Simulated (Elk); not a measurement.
# VS2: forms of DFT+U

One order of VS2 is run under several DFT+U schemes. What changes?

Program: Elk 11.2.3 (patched build). Level of theory: LDA (Perdew-Wang); all-electron APW+lo, Dirac cores, scalar-relativistic bands with second-variational spin-orbit coupling. Results are calculated unless marked as measured.

## Step 1: The starting structure

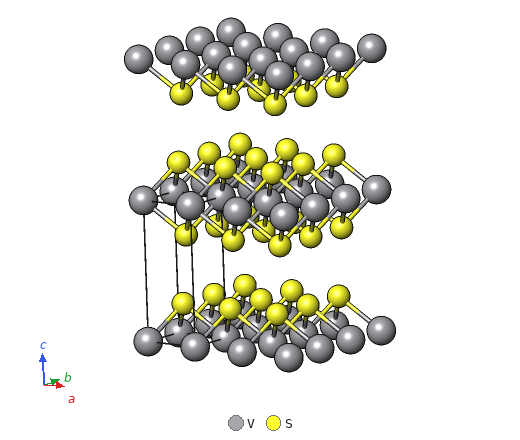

Start, viewed slightly off an axis; vanadium grey, sulfur yellow. 3×3×2 cells are drawn. Bonds to atoms that aren't drawn are left out. Some periodic images of atoms are drawn too.

The cell comes from a database of computed structures and need not be the stable phase.

## Step 2: No U

The run without a Hubbard term is the reference.

Moments are seeded by fields in the spheres (the last three columns under atoms), set against the wanted direction and reduced each loop.

File elk.in:

```
tasks
  0
  15

xctype
  3

rgkmax
  7.0

nempty
  12

swidth
  0.002

reducebf
  0.6

epsengy
  1e-05

maxscl
  100

lmaxi
  3

spinorb
  .true.

cmagz
  .true.

spinpol
  .true.

sppath
  './'

avec
  6.17877179919 0.00000000000 0.00000000000
  -3.08938589969 5.35097334231 0.00000000000
  0.00000000000 0.00000000000 11.21188072305

atoms
  2
  'V.in'
  1
  0.0000000000 0.0000000000 0.0000000000   0.000000 0.000000 -0.150000
  'S.in'
  2
  0.6666666700 0.3333333300 0.7606233300   0.000000 0.000000 0.000000
  0.3333333300 0.6666666700 0.2393766700   0.000000 0.000000 0.000000

ngridk
  8 8 4
```

The run is started by

```bash
$ OMP_NUM_THREADS=4 elk
```

Numbers of over 12 decimals in the logs are rounded to 6 here.

Output:

```text
Warning(gndstate): core states of species 2 leak from the muffin-tin :   0.1211703812E-03
Warning(chksvso): spin-orbit splittings by the second variation are low [figures from our tests cut]: local-orbitals by j (lorbdm 7 and 8, zora) mend levels alone

--- INFO.OUT ---
┌─────────────────────────┐
│ Elk code version 11.2.3 │
└─────────────────────────┘

All units are atomic (Hartree, Bohr, etc.)

┌─────────────────────────────────────────────────┐
│ Ground-state run starting from atomic densities │
└─────────────────────────────────────────────────┘

Lattice vectors :
   6.178771799       0.000000000       0.000000000
  -3.089385900       5.350973342       0.000000000
   0.000000000       0.000000000       11.21188072

Species : 1 (V)
 parameters loaded from : V.in
 name : vanadium
 nuclear charge    :   -23.00000000
 electronic charge :    23.00000000
 atomic mass :    92860.67382
 muffin-tin radius :    2.303047876
 number of radial points in muffin-tin :    497
 inner part over the whole radius :   0.9732701440E-02
 number on inner part of muffin-tin    :    349
 approximate nuclear radius :   0.6897515165E-04
 number of mesh points to nuclear radius :    164
 atomic positions (lattice), magnetic fields (Cartesian) :
  1 :   0.00000000  0.00000000  0.00000000    0.00000000  0.00000000 -0.15000000

Species : 2 (S)
 parameters loaded from : S.in
 name : sulphur
 nuclear charge    :   -16.00000000
 electronic charge :    16.00000000
 atomic mass :    58450.91931
 muffin-tin radius :    2.111127220
 number of radial points in muffin-tin :    397
 inner part over the whole radius :   0.9823342184E-02
 number on inner part of muffin-tin    :    277
 approximate nuclear radius :   0.6195814986E-04
 number of mesh points to nuclear radius :    126
 atomic positions (lattice), magnetic fields (Cartesian) :
  1 :  -0.33333333  0.33333333 -0.23937667    0.00000000  0.00000000  0.00000000
  2 :   0.33333333 -0.33333333  0.23937667    0.00000000  0.00000000  0.00000000

Total number of atoms per unit cell :    3
Total muffin-tin volume :    129.9924982
 ratio of muffin-tin to unit cell volume :   0.3506750585

Spin treatment :
 spin-polarised
 spin-orbit coupling
 global magnetic field (Cartesian) :    0.000000000       0.000000000       0.000000000
 collinear magnetisation in z-direction

Number of Bravais lattice symmetries :   24
Number of crystal symmetries         :    6
Crystal has inversion symmetry
Real symmetric eigensolver will be used

k-point grid :      8     8     4
k-point offset :    0.000000000       0.000000000       0.000000000
k-point set is reduced with full crystal symmetry group
Total number of k-points :       46

Muffin-tin radius times maximum |G+k| :    7.000000000
 using average radius
Maximum |G+k| for APW functions       :    3.218241698
Maximum (1/2)|G+k|²                   :    5.178539812
Maximum |G| for potential and density :    12.00000000
Constant for pseudocharge density :    7
 order of it for each species :   14  14
 order of it for pair densities of each species (exact exchange by exxq0 0: 14) :   11   9
Radial integration step length :    1

G-vector grid sizes :     24    24    45
Number of G-vectors :    10837

Maximum angular momentum used for
 APW functions            :    8
 outer part of muffin-tin :    6
 inner part of muffin-tin :    3

Number of empty states         :     36
Total number of valence states :     98
Total number of core states    :     30

Third-order local-orbitals added for an l without core states : T
Total number of local-orbitals :     28

Exchange-correlation functional :      3     0     0
 Perdew-Wang/Ceperley-Alder, Phys. Rev. B 45, 13244 (1992)
 gradient requirement :    0
 local density approximation (LDA)

Smearing type :    3
 Fermi-Dirac
Smearing width :   0.2000000000E-02
Effective electronic temperature (K) :    631.5500496

Mixing type :    3
 Broyden mixing, J. Phys. A: Math. Gen. 17, L317 (1984)

Kohn-Sham potential initialised from atomic data

┌──────────────────────────────┐
│ Self-consistent loop started │
└──────────────────────────────┘

┌─────────────────┐
│ Loop number : 1 │
└─────────────────┘

Energies :
 Fermi                       :     0.93854164820227E-01
 sum of occupied eigenvalues :     -1004.8089720452
 electron kinetic            :      1753.4684312462
 core electron kinetic       :      1644.1999620722
 Coulomb                     :     -3405.3425945345
 Coulomb potential           :     -2633.1739720329
 nuclear-nuclear             :     -253.74713033852
 electron-nuclear            :     -3676.8002074863
 Hartree                     :      525.20474329029
 Madelung                    :     -2088.7556085180
 xc potential                :     -125.06089434011
 xc effective B-field        :    -0.23458918782274E-01
 external B-field            :      0.000000
 exchange                    :     -87.780147852983
 correlation                 :     -4.398112
 electron entropic           :    -0.29052931413202E-03
 total energy                :     -1744.0527137165
 (external B-field energy excluded from total)

Density of states at Fermi energy :    19.47342613
 (states/Hartree/unit cell)

Estimated indirect band gap :   0.5202991188E-03
 from k-point 39 to k-point 1
Estimated direct band gap   :   0.1971429329E-02
 at k-point 1

Charges :
 core                        :    30.00000000
 valence                     :    25.00000000
 interstitial                :    5.048851669
 muffin-tins (core leakage)
  species : 1 (V)
   atom 1                    :    21.22636086     ( -0.3519545700E-05)
  species : 2 (S)
   atom 1                    :    14.36239374     (  0.1234300685E-03)
   atom 2                    :    14.36239374     (  0.1234300685E-03)
 total in muffin-tins        :    49.95114833
 total calculated charge     :    54.99898652
 total charge                :    55.00000000
 error                       :   0.1013482247E-02

Moments :
 interstitial                :   0.6667168297E-01
 muffin-tins
  species : 1 (V)
   atom 1                    :    1.105311980
  species : 2 (S)
   atom 1                    :  -0.8814345521E-01
   atom 2                    :  -0.8814345521E-01
 total in muffin-tins        :   0.9290250697
 total moment                :   0.9956967527

[... earlier loops left out ...]

┌──────────────────┐
│ Loop number : 21 │
└──────────────────┘

Energies :
 Fermi                       :     0.198006
 sum of occupied eigenvalues :     -999.66429046045
 electron kinetic            :      1755.4471883873
 core electron kinetic       :      1644.4078756615
 Coulomb                     :     -3406.6960415661
 Coulomb potential           :     -2633.0914395765
 nuclear-nuclear             :     -253.74713033852
 electron-nuclear            :     -3679.6114521718
 Hartree                     :      526.66254094423
 Madelung                    :     -2090.1503217778
 xc potential                :     -122.01752370028
 xc effective B-field        :    -0.25155243446160E-02
 external B-field            :      0.000000
 exchange                    :     -87.866628025198
 correlation                 :     -4.402493
 electron entropic           :    -0.91531280490960E-03
 total energy                :     -1743.5188890684
 (external B-field energy excluded from total)

Density of states at Fermi energy :    72.00155712
 (states/Hartree/unit cell)

Estimated indirect band gap :   0.9198546703E-03
 from k-point 22 to k-point 30
Estimated direct band gap   :   0.5730478516E-02
 at k-point 35

Charges :
 core                        :    30.00000000
 valence                     :    25.00000000
 interstitial                :    5.090768070
 muffin-tins (core leakage)
  species : 1 (V)
   atom 1                    :    21.43133858     ( -0.3519561268E-05)
  species : 2 (S)
   atom 1                    :    14.23894668     (  0.1211703812E-03)
   atom 2                    :    14.23894668     (  0.1211703812E-03)
 total in muffin-tins        :    49.90923193
 total calculated charge     :    54.99907842
 total charge                :    55.00000000
 error                       :   0.9215782529E-03

Moments :
 interstitial                :   0.4580336668E-01
 muffin-tins
  species : 1 (V)
   atom 1                    :   0.3568973700
  species : 2 (S)
   atom 1                    :  -0.5748283907E-02
   atom 2                    :  -0.5748283907E-02
 total in muffin-tins        :   0.3454008022
 total moment                :   0.3912041688

┌──────────────────────────────┐
│ Self-consistent loop stopped │
└──────────────────────────────┘

Warning : core states of species 2 leak from the muffin-tin :   0.1211703812E-03

Wrote STATE.OUT
```

Wall time 57 s (4 threads of Arm Neoverse V1, shared host); peak memory 0.17 GiB.

Spin moment in the muffin-tin sphere by atom:

```csv
atom,spin moment in the muffin-tin sphere (μB)
V1,0.357
S2,-0.006
S3,-0.006
```

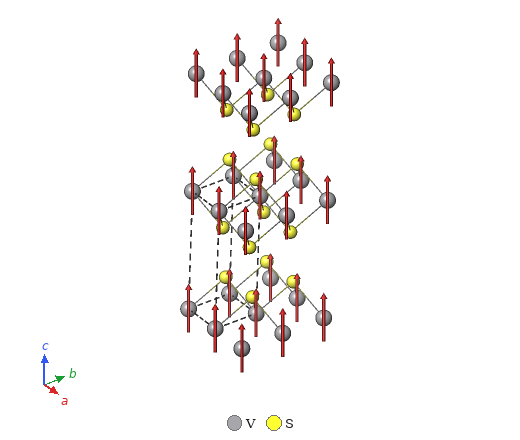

Spin moment in the muffin-tin sphere as arrows, the longest 0.357 μB. Up and down stand for the sign. Arrows give size and sign along the axis of quantisation, drawn up and down the page. Bonds to atoms that aren't drawn are left out. 2×2×2 cells are drawn. Some periodic images of atoms are drawn too.

Read from the output:

- density of states at the Fermi level: 2.646 states/eV/cell
- moment between the spheres: 0.04580 μB
- magnetization: 0.3912 μB
- final state: ferromagnetic

After 21 cycles the largest moment stands at 0.357 μB.

Orbital moment <L> in the sphere by atom:

```csv
atom,x (μB),y (μB),z (μB),size
V1,0.0000,0.0000,-0.0048,0.0048
S2,0.0000,0.0000,-0.0002,0.0002
S3,0.0000,0.0000,-0.0002,0.0002
```

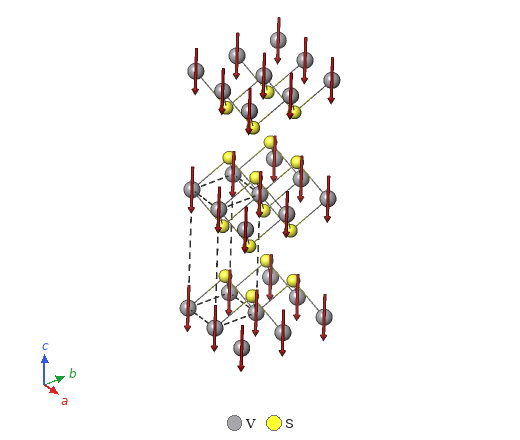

Orbital moment <L> in the sphere as arrows, the longest 0.0048 μB. Bonds to atoms that aren't drawn are left out. 2×2×2 cells are drawn. Some periodic images of atoms are drawn too.

## Step 3: U = 3.20 eV, J = 0.90 eV on V d (fully localised)

Fully localised double counting pushes orbitals towards full or empty, which suits localised shells.

elk.in: that of step 2 with these lines changed.

```diff
@@ -37,2 +37,5 @@
 
+tmwrite
+  .true.
+
 sppath
@@ -57 +60,5 @@
   8 8 4
+
+dft+u
+  1 1
+  1 2 0.117598 0.033074
```

The run is started by

```bash
$ OMP_NUM_THREADS=4 elk
```

Output:

```text
Warning(gndstate): core states of species 2 leak from the muffin-tin :   0.1216066296E-03
Warning(gndstate): forces or DFT+U at lmaxo under 8 : 6
  [figures from our tests cut]: type lmaxo 8 and lmaxapw 10
Warning(chksvso): spin-orbit splittings by the second variation are low [figures from our tests cut]: local-orbitals by j (lorbdm 7 and 8, zora) mend levels alone

--- INFO.OUT ---
┌─────────────────────────┐
│ Elk code version 11.2.3 │
└─────────────────────────┘

All units are atomic (Hartree, Bohr, etc.)

┌─────────────────────────────────────────────────┐
│ Ground-state run starting from atomic densities │
└─────────────────────────────────────────────────┘

Lattice vectors :
   6.178771799       0.000000000       0.000000000
  -3.089385900       5.350973342       0.000000000
   0.000000000       0.000000000       11.21188072

Species : 1 (V)
 muffin-tin radius :    2.303047876
 atomic positions (lattice), magnetic fields (Cartesian) :
  1 :   0.00000000  0.00000000  0.00000000    0.00000000  0.00000000 -0.15000000

Species : 2 (S)
 muffin-tin radius :    2.111127220
 atomic positions (lattice), magnetic fields (Cartesian) :
  1 :  -0.33333333  0.33333333 -0.23937667    0.00000000  0.00000000  0.00000000
  2 :   0.33333333 -0.33333333  0.23937667    0.00000000  0.00000000  0.00000000

Total number of atoms per unit cell :    3
Total muffin-tin volume :    129.9924982
 ratio of muffin-tin to unit cell volume :   0.3506750585

Spin treatment :
 spin-polarised
 spin-orbit coupling
 global magnetic field (Cartesian) :    0.000000000       0.000000000       0.000000000
 collinear magnetisation in z-direction

Number of Bravais lattice symmetries :   24
Number of crystal symmetries         :    6
Crystal has inversion symmetry
Real symmetric eigensolver will be used

k-point grid :      8     8     4
k-point offset :    0.000000000       0.000000000       0.000000000
k-point set is reduced with full crystal symmetry group
Total number of k-points :       46

Muffin-tin radius times maximum |G+k| :    7.000000000
 using average radius
Maximum |G+k| for APW functions       :    3.218241698
Maximum (1/2)|G+k|²                   :    5.178539812
Maximum |G| for potential and density :    12.00000000
Constant for pseudocharge density :    7
 order of it for each species :   14  14
 order of it for pair densities of each species (exact exchange by exxq0 0: 14) :   11   9
Radial integration step length :    1

G-vector grid sizes :     24    24    45
Number of G-vectors :    10837

Maximum angular momentum used for
 APW functions            :    8
 outer part of muffin-tin :    6

Number of empty states         :     36
Total number of valence states :     98
Total number of core states    :     30

Third-order local-orbitals added for an l without core states : T
Total number of local-orbitals :     28

Exchange-correlation functional :      3     0     0
 Perdew-Wang/Ceperley-Alder, Phys. Rev. B 45, 13244 (1992)
 gradient requirement :    0
 local density approximation (LDA)

DFT+U calculation
 fully localised limit (FLL)
 see Phys. Rev. B 52, R5467 (1995)
 species : 1 (V), l = 2, U =   0.11759800, J =   0.03307400

Smearing type :    3
 Fermi-Dirac
Smearing width :   0.2000000000E-02
Effective electronic temperature (K) :    631.5500496

Mixing type :    3
 Broyden mixing, J. Phys. A: Math. Gen. 17, L317 (1984)

Kohn-Sham potential initialised from atomic data

┌──────────────────────────────┐
│ Self-consistent loop started │
└──────────────────────────────┘

[... earlier loops left out ...]

┌──────────────────┐
│ Loop number : 73 │
└──────────────────┘

Energies :
 Fermi                       :     0.201993
 sum of occupied eigenvalues :     -999.64053536058
 electron kinetic            :      1755.5894516652
 core electron kinetic       :      1644.3698041917
 Coulomb                     :     -3406.7853015803
 Coulomb potential           :     -2633.1845667783
 nuclear-nuclear             :     -253.74713033852
 electron-nuclear            :     -3679.6895478895
 Hartree                     :      526.65137664767
 Madelung                    :     -2090.1930181912
 xc potential                :     -122.02015098939
 xc effective B-field        :    -0.25269204352287E-01
 external B-field            :      0.000000
 exchange                    :     -87.887384791474
 correlation                 :     -4.400284
 DFT+U                       :     0.46334032336334E-01
 electron entropic           :    -0.47512849972025E-03
 total energy                :     -1743.4376602696
 (external B-field energy excluded from total)

Density of states at Fermi energy :    33.71435605
 (states/Hartree/unit cell)

Estimated indirect band gap :   0.9733971778E-03
 from k-point 35 to k-point 5
Estimated direct band gap   :   0.2046334921E-02
 at k-point 39

Charges :
 core                        :    30.00000000
 valence                     :    25.00000000
 interstitial                :    5.082132877
 muffin-tins (core leakage)
  species : 1 (V)
   atom 1                    :    21.40384361     ( -0.3519562009E-05)
  species : 2 (S)
   atom 1                    :    14.25701176     (  0.1216066296E-03)
   atom 2                    :    14.25701176     (  0.1216066296E-03)
 total in muffin-tins        :    49.91786712
 total calculated charge     :    54.99904923
 total charge                :    55.00000000
 error                       :   0.9507736317E-03

Moments :
 interstitial                :   0.9368822517E-01
 muffin-tins
  species : 1 (V)
   atom 1                    :    1.097472177
  species : 2 (S)
   atom 1                    :  -0.8475631207E-01
   atom 2                    :  -0.8475631207E-01
 total in muffin-tins        :   0.9279595525
 total moment                :    1.021647778

┌──────────────────────────────┐
│ Self-consistent loop stopped │
└──────────────────────────────┘

Warning : core states of species 2 leak from the muffin-tin :   0.1216066296E-03

Warning : forces or DFT+U at lmaxo under 8 : 6

Wrote STATE.OUT
```

Run time: 3.8 min. Hardware: 4 threads; peak memory 0.17 GiB.

Spin moment in the muffin-tin sphere by atom:

```csv
atom,spin moment in the muffin-tin sphere (μB)
V1,1.10
S2,-0.08
S3,-0.08
```

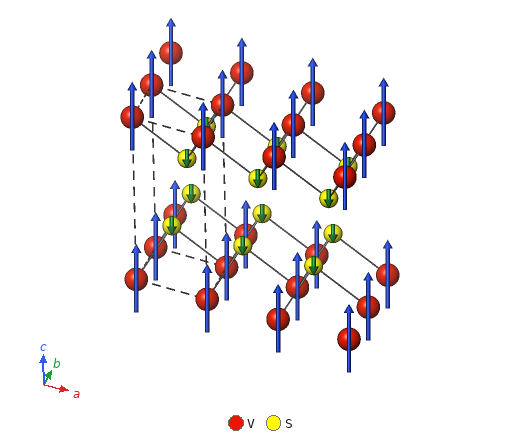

Spin moment in the muffin-tin sphere as arrows, the longest 1.10 μB. Up and down stand for the sign. Arrows give size and sign along the axis of quantisation, drawn up and down the page. Each arrow also spans its atom, so small moments look longer than they are. The two directions have two colours. Bonds to atoms that aren't drawn are left out. 3×2×1 cells are drawn. Some periodic images of atoms are drawn too.

This step gave:

```
density of states at the Fermi level : 1.239 states/eV/cell
moment between the spheres           : 0.09369 μB
magnetization                        : 1.022 μB
final state                          : ferromagnetic
```

The largest spin moment is +0.74 μB from that of the first run.

Orbital moment <L> in the sphere by atom:

```csv
atom,x (μB),y (μB),z (μB),size
V1,0.000,0.000,-0.229,0.229
S2,0.000,0.000,-0.006,0.006
S3,0.000,0.000,-0.006,0.006
```

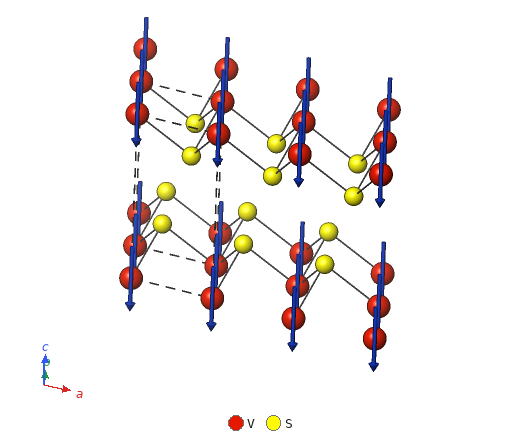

Orbital moment <L> in the sphere as arrows, the longest 0.229 μB. Bonds to atoms that aren't drawn are left out. 3×2×1 cells are drawn. Some periodic images of atoms are drawn too.

FDU.OUT:

```text

   1   2 : species, l
  0.1175980000     : F^(0)
  0.2849452308     : F^(2)
  0.1780907692     : F^(4)
  0.1175980000     : U
  0.3307400000E-01 : J
```

In eV, for the first corrected species: U = 3.20, J = 0.90.

Tensor moments of the density matrix of the first corrected atom (TENSMOM.OUT, the program's normalisation), largest first:

```csv
k,p,r,magnitude,energy (Ha)
0,0,0,2.849,0.0259
0,1,1,1.088,-0.00501
4,0,4,0.6018,-0.00153
4,1,4,0.5504,-0.00214
4,1,5,0.4831,-0.00165
4,1,3,0.3749,-9.9e-4
3,0,3,0.2136,-1.5e-4
1,0,1,0.1626,-1.6e-4
1,1,0,0.1450,-1.3e-4
3,1,3,0.1369,-6.3e-5
```

Here k is the rank of the orbital part, p = 1 marks spin, 000 is the shell's charge, 011 its spin, 101 its orbital moment and 110 the spin–orbit term.

## Step 4: U = 3.20 eV on V d (fully localised)

The same form with other values shows how far the result hangs on them.

elk.in: that of step 3 with these lines changed.

```diff
@@ -63,2 +63,2 @@
   1 1
-  1 2 0.117598 0.033074
+  1 2 0.117598 0.000000
```

The run is started by

```bash
$ OMP_NUM_THREADS=4 elk
```

Output:

```text
Warning(gndstate): core states of species 2 leak from the muffin-tin :   0.1218017523E-03
Warning(gndstate): forces or DFT+U at lmaxo under 8 : 6
  [figures from our tests cut]: type lmaxo 8 and lmaxapw 10
Warning(chksvso): spin-orbit splittings by the second variation are low [figures from our tests cut]: local-orbitals by j (lorbdm 7 and 8, zora) mend levels alone

--- INFO.OUT ---
┌─────────────────────────┐
│ Elk code version 11.2.3 │
└─────────────────────────┘

All units are atomic (Hartree, Bohr, etc.)

[...]
error                       :   0.9866994262E-03

Moments :
 interstitial                :   0.7217825016E-01
 muffin-tins
  species : 1 (V)
   atom 1                    :    1.179206686
  species : 2 (S)
   atom 1                    :  -0.9991388337E-01
   atom 2                    :  -0.9991388337E-01
 total in muffin-tins        :   0.9793789190
 total moment                :    1.051557169

┌──────────────────────────────┐
│ Self-consistent loop stopped │
└──────────────────────────────┘

Warning : core states of species 2 leak from the muffin-tin :   0.1218017523E-03

Warning : forces or DFT+U at lmaxo under 8 : 6

Wrote STATE.OUT

[key lines of the parts left out:]
total energy                :     -1743.4071503112
```

It took 1.8 min on 4 threads; peak memory 0.17 GiB; 6.9 min of CPU time.

Read from the output:

```
density of states at the Fermi level : 0.5097 states/eV/cell
moment between the spheres           : 0.07218 μB
magnetization                        : 1.052 μB
final state                          : ferromagnetic
largest moment                       : 1.179 μB
```

The largest spin moment is +0.82 μB from that of the first run.

(Continued in part 2 of 2.)

[Logs and program files are shortened in this print: banners, set-up blocks, solver, clock and traceback lines can be left out without a mark of their own.]

[Logs are printed without paths, hosts, clocks, repeated set-up lines and the standing remarks that a program may print on its own settings, such as how far it seeks lower states.]

[Hosts, paths, dates, database ids (printed as entryN), source tags and the programs' standing remarks are cut or masked in the printed files.]

[Where a cell is said to come from a database of computed structures, the database is the Materials Project.]
